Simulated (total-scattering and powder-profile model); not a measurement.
# How small particles of Na₃Bi scatter

Na₃Bi, hexagonal, space group P6₃/mmc (No. 194); a = 5.448 Å and c = 9.655 Å. The scattering of X-rays by spheres cut from this crystal, 1.2, 2.4 and 3.6 nm across, was summed over all pairs of atoms (Debye's formula). The particles keep the crystal's positions; real surfaces would relax.

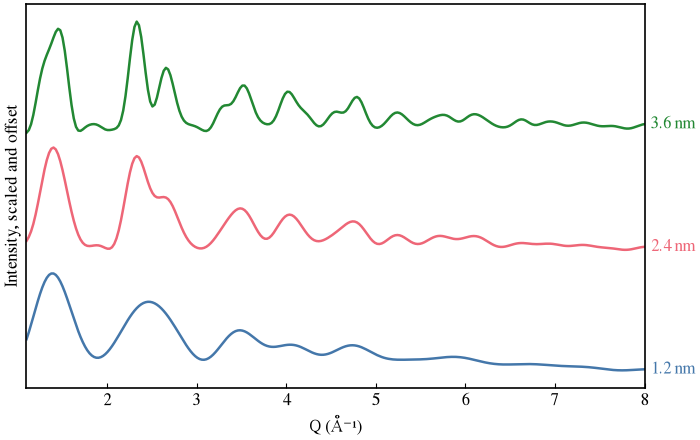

The strongest peak of the largest particle stands at 2.33 Å⁻¹. Its width at half height, counted from the valleys beside it, shrinks from 0.27 Å⁻¹ at 2.4 nm to 0.19 Å⁻¹ at 3.6 nm. A sphere of diameter D gives peaks about 7/D wide, 0.19 Å⁻¹ for 3.6 nm. The smallest particle has only 30 atoms, the largest 791. With so few, the lines of the crystal become broad humps. Cut out around one atom, the smallest sphere doesn't have the crystal's composition either: it holds 13 Bi and 17 Na atoms.

Values given without a source come from calculations.

Measured cost of a run of the study that this comes from (pymatgen, X-ray powder pattern, Na3Bi): 1.5 s on 1 thread of Arm Neoverse V1, shared host.
